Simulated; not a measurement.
# AlCl2 (doublet): one geometry, many settings at a displaced geometry (v2)

Aim: run AlCl2 (doublet) at one geometry under a spread of methods and options, and see what each costs and gives.

The runs use an electronic-structure code, Gaussian basis; the settings change from run to run.

29 further runs of the same task are left out: 12 for a known fault of the program, 5 that didn't finish, 12 set aside as unsound or not needed. Runs told in other sessions of the task aren't counted.

### Step 1. The geometry

The geometry is a PBE0/def2-TZVP stationary point (not a proven minimum) with its atoms shifted at random (size 0.100 Å).

3 atoms, charge 0, spin multiplicity 2.

Atoms are counted from 1 here; the program's logs count them from 0.

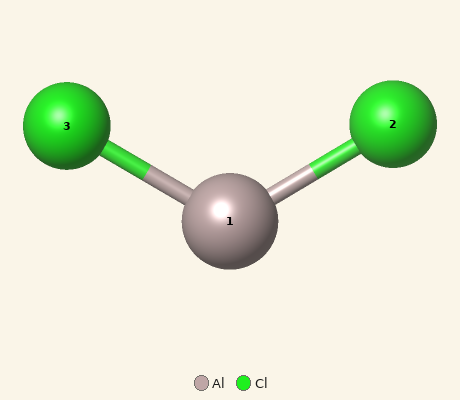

The structure; aluminium light grey, chlorine green; atoms are numbered from 1 in the order of the file.

### Step 2. CISD/6-31G*

in.yaml

```yaml
crystal:
  periodic: [false, false, false]
  atoms:
    - {symbol: Al, position_ang: [0.091678, -0.767708, -0.005435]}
    - {symbol: Cl, position_ang: [-0.073196, 0.308344, -1.805180]}
    - {symbol: Cl, position_ang: [0.003424, 0.275921, 1.809316]}
basis:
  gaussian: {orbitals: "6-31G*"}
magnetization: {spin_polarized: false, initial_magnetization: 1}
correlation: {active_space: {ras: {orbitals: [8, 1, 33], electrons: 17, max_holes: 2, max_particles: 2}, fixed_orbitals: true}}
scf: {lower_state_search: light}
```

Started as:

```console
dft run in.yaml --threads 1 --pin off --events-out ev --progress --plain --max-ram 2393MiB
```

Log:

```text
Functional definition: HF
  name "HF"
  cite "Fock, Z. Phys. 61, 126 (1930) doi:10.1007/BF01340294"
  parent pbe
  exchange = exact_x
  correlation = 0
493 factors; integrals over basis functions are off by at most 6.0e-4 eV
mean field evaluation 1: about -31590.7340 eV, gradient 1.5e1 eV
mean field evaluation 2: about -31590.7589 eV, gradient 1.5e1 eV
mean field evaluation 4: about -31592.0580 eV, gradient 1.4e0 eV
mean field evaluation 8: about -31592.0917 eV, gradient 1.5e-3 eV
mean field -31592.09165138 eV, -1160.9879542996 hartree, gradient 6.8e-7 eV, S^2 0.750000; 0 other end points of the search recorded, 0 dependent functions left out
reference -31592.09165138 eV, -1160.9879542996 hartree; 24, 23 occupied and 33, 34 virtual orbitals, 493 factors
state -31599.99944268 eV, -1161.2785602694 hartree
Total energy: -31599.99944268 eV, -1161.2785602694 hartree
```

It took 4.2 s on 1 thread of Intel Xeon 6975P-C, shared host.

From the report: 93,374 determinants.

### Step 3. MP2 on ROHF/STO-3G

in.yaml

```yaml
crystal:
  periodic: [false, false, false]
  atoms:
    - {symbol: Al, position_ang: [0.091678, -0.767708, -0.005435]}
    - {symbol: Cl, position_ang: [-0.073196, 0.308344, -1.805180]}
    - {symbol: Cl, position_ang: [0.003424, 0.275921, 1.809316]}
basis:
  gaussian: {orbitals: STO-3G}
magnetization: {spin_polarized: false, initial_magnetization: 1}
correlation: {method: mp2, electrons: valence}
scf: {lower_state_search: off}
output: {forces: true}
```

Launched as before.

Log, shortened:

```text
Functional definition: HF
  name "HF"
  cite "Fock, Z. Phys. 61, 126 (1930) doi:10.1007/BF01340294"
  parent pbe
[...]
283 factors; integrals over basis functions are off by at most 8.2e-6 eV
[...]
mean field -31247.12827314 eV, -1148.3107839737 hartree, gradient 6.8e-6 eV, S^2 0.750000; 0 other end points of the search recorded, 0 dependent functions left out
15 core orbitals not correlated: weight in the atoms' cores, before any rotation towards them, 0.999 or more for the frozen orbitals, at most 0.000 for the correlated occupied ones
reference -31247.12827314 eV, -1148.3107839737 hartree; 9, 8 occupied and 3, 4 virtual orbitals, 283 factors
second order -0.55540019 eV of doubles, -0.01334007 eV of singles
[...]
Total energy: -31247.69701340 eV, -1148.3316847928 hartree
Atom 0 at     0.091678    -0.767708    -0.005435 Å, force     0.037355    -0.336228    -0.141335 eV/Å
Atom 1 at    -0.073196     0.308344    -1.805180 Å, force    -0.010605     0.126015     0.221661 eV/Å
Atom 2 at     0.003424     0.275921     1.809316 Å, force    -0.026750     0.210213    -0.080326 eV/Å
Dipole moment:     0.095088    -0.795516    -0.001199 e Å
Checks for a lower state left out: starts, cluster_reference, orbital_swaps, neighbouring_geometries, increment
```

Run time: 0.18 s. Hardware: 1 thread of Intel Xeon 6975P-C, shared host.

### Step 4. CISD/6-31G

in.yaml, as its differences from that of step 3:

```diff
@@ -7,6 +7,7 @@
 basis:
-  gaussian: {orbitals: STO-3G}
+  gaussian: {orbitals: 6-31G}
 magnetization: {spin_polarized: false, initial_magnetization: 1}
-correlation: {method: mp2, electrons: valence}
-scf: {lower_state_search: off}
+correlation: {active_space: {ras: {orbitals: [8, 1, 15], electrons: 17, max_holes: 2, max_particles: 2}, fixed_orbitals: true}}
+accuracy: high
+scf: {lower_state_search: full}
 output: {forces: true}
```

Launched as before.

Log, shortened:

```text
Functional definition: HF
  name "HF"
  cite "Fock, Z. Phys. 61, 126 (1930) doi:10.1007/BF01340294"
  parent pbe
[...]
819 factors; integrals over basis functions are off by at most 3.1e-9 eV
[...]
mean field -31590.14535550 eV, -1160.9164292451 hartree, gradient 7.8e-8 eV, S^2 0.750000; 8 other end points of the search recorded, 0 dependent functions left out
reference -31590.14535550 eV, -1160.9164292451 hartree; 24, 23 occupied and 15, 16 virtual orbitals, 819 factors
state -31593.14471792 eV, -1161.0266537811 hartree
[...]
Total energy: -31593.14471792 eV, -1161.0266537811 hartree
Atom 0 at     0.091678    -0.767708    -0.005435 Å, force     0.249821    -2.115668    -0.155490 eV/Å
Atom 1 at    -0.073196     0.308344    -1.805180 Å, force    -0.158852     1.033081    -1.755800 eV/Å
Atom 2 at     0.003424     0.275921     1.809316 Å, force    -0.090969     1.082588     1.911290 eV/Å
Dipole moment:     0.061797    -0.516560     0.001835 e Å
```

It took 3 s on 1 thread of Intel Xeon 6975P-C, shared host.

From the report: 19,796 determinants.

### Step 5. CCSD(T) on ROHF/cc-pVDZ

in.yaml

```yaml
crystal:
  periodic: [false, false, false]
  atoms:
    - {symbol: Al, position_ang: [0.091678, -0.767708, -0.005435]}
    - {symbol: Cl, position_ang: [-0.073196, 0.308344, -1.805180]}
    - {symbol: Cl, position_ang: [0.003424, 0.275921, 1.809316]}
basis:
  gaussian: {orbitals: cc-pVDZ}
magnetization: {spin_polarized: false, initial_magnetization: 1}
correlation: {method: ccsd_t, electrons: outside_noble_gas, diis_vectors: 1}
```

The command is unchanged.

Log, shortened:

```text
Functional definition: HF
  name "HF"
  cite "Fock, Z. Phys. 61, 126 (1930) doi:10.1007/BF01340294"
  parent pbe
[...]
570 factors; integrals over basis functions are off by at most 4.5e-4 eV
[...]
mean field -31593.59285273 eV, -1161.0431224315 hartree, gradient 1.9e-6 eV, S^2 0.750000; 0 other end points of the search recorded, 0 dependent functions left out
[...]
15 core orbitals not correlated: weight in the atoms' cores, before any rotation towards them, 1.000 or more for the frozen orbitals, at most 0.000 for the correlated occupied ones
reference -31593.59285273 eV, -1161.0431224315 hartree; 9, 8 occupied and 30, 31 virtual orbitals, 570 factors
second order -8.31742431 eV of doubles, -0.01385699 eV of singles
cycle   1  -8.85922991 eV  change   -5.3e-1 eV  update   6.2e-2
[...]
cycle  15  -9.05742438 eV  change    5.9e-7 eV  update   8.3e-6
perturbative correction -0.19876767 eV, -0.0073045773 hartree
Total energy: -31602.84904479 eV, -1161.3832812156 hartree
```

It took 1.2 s on 1 thread of Intel Xeon 6975P-C, shared host.

From the report: correlation -9.2562 eV; T1 0.016; largest double amplitude 0.02.

### Step 6. CISD/cc-pVDZ

in.yaml, as its differences from that of step 5:

```diff
@@ -9,2 +9,3 @@
 magnetization: {spin_polarized: false, initial_magnetization: 1}
-correlation: {method: ccsd_t, electrons: outside_noble_gas, diis_vectors: 1}
+correlation: {active_space: {ras: {orbitals: [8, 1, 30], electrons: 17, max_holes: 2, max_particles: 2}, fixed_orbitals: true}}
+output: {forces: true}
```

Launched as before.

Log, shortened:

```text
Functional definition: HF
  name "HF"
  cite "Fock, Z. Phys. 61, 126 (1930) doi:10.1007/BF01340294"
  parent pbe
[...]
570 factors; integrals over basis functions are off by at most 4.5e-4 eV
[...]
mean field -31593.59285273 eV, -1161.0431224315 hartree, gradient 1.9e-6 eV, S^2 0.750000; 0 other end points of the search recorded, 0 dependent functions left out
reference -31593.59285273 eV, -1161.0431224315 hartree; 24, 23 occupied and 30, 31 virtual orbitals, 570 factors
state -31601.76319599 eV, -1161.3433770083 hartree
[...]
Total energy: -31601.76319599 eV, -1161.3433770083 hartree
Atom 0 at     0.091678    -0.767708    -0.005435 Å, force     0.068260    -0.591873    -0.124458 eV/Å
Atom 1 at    -0.073196     0.308344    -1.805180 Å, force    -0.040838     0.265294    -0.453126 eV/Å
Atom 2 at     0.003424     0.275921     1.809316 Å, force    -0.027422     0.326578     0.577584 eV/Å
Dipole moment:     0.040434    -0.337392     0.004728 e Å
```

Run time: 6 s. Hardware: 1 thread of Intel Xeon 6975P-C, shared host.

From the report: 76,457 determinants.

### Step 7. The runs in one table

Where basis and cores are those of an earlier UCCSDT(Q)/cc-pVDZ run (-31602.8905 eV), and the records show the same count of frozen orbitals and kind of state, the miss against it is given; a blank cell means that this couldn't be shown.

| level | correlated | functions | energy (eV) | from UCCSDT(Q) (meV) | time |
| --- | --- | --- | --- | --- | --- |
| CISD/6-31G* | outside noble gas | 57 | -31599.9994 |  | 4.2 s |
| MP2 on ROHF/STO-3G | valence | 27 | -31247.6970 |  | 0.18 s |
| CISD/6-31G | valence | 39 | -31593.1447 |  | 3 s |
| CCSD(T) on ROHF/cc-pVDZ | outside noble gas | 54 | -31602.8490 | 41.4 | 1.2 s |
| CISD/cc-pVDZ | valence | 54 | -31601.7632 |  | 6 s |

### Step 8. Results

| quantity | value |
| --- | --- |
| runs | 5 |
| quickest | MP2 on ROHF/STO-3G, 0.18 s |
| slowest | CISD/cc-pVDZ, 6 s |

Total energies in different bases, with other cores or another treatment of relativity can't be set against each other. CISD/cc-pVDZ took 33 times as long as MP2 on ROHF/STO-3G; the jobs differ in more than the method.
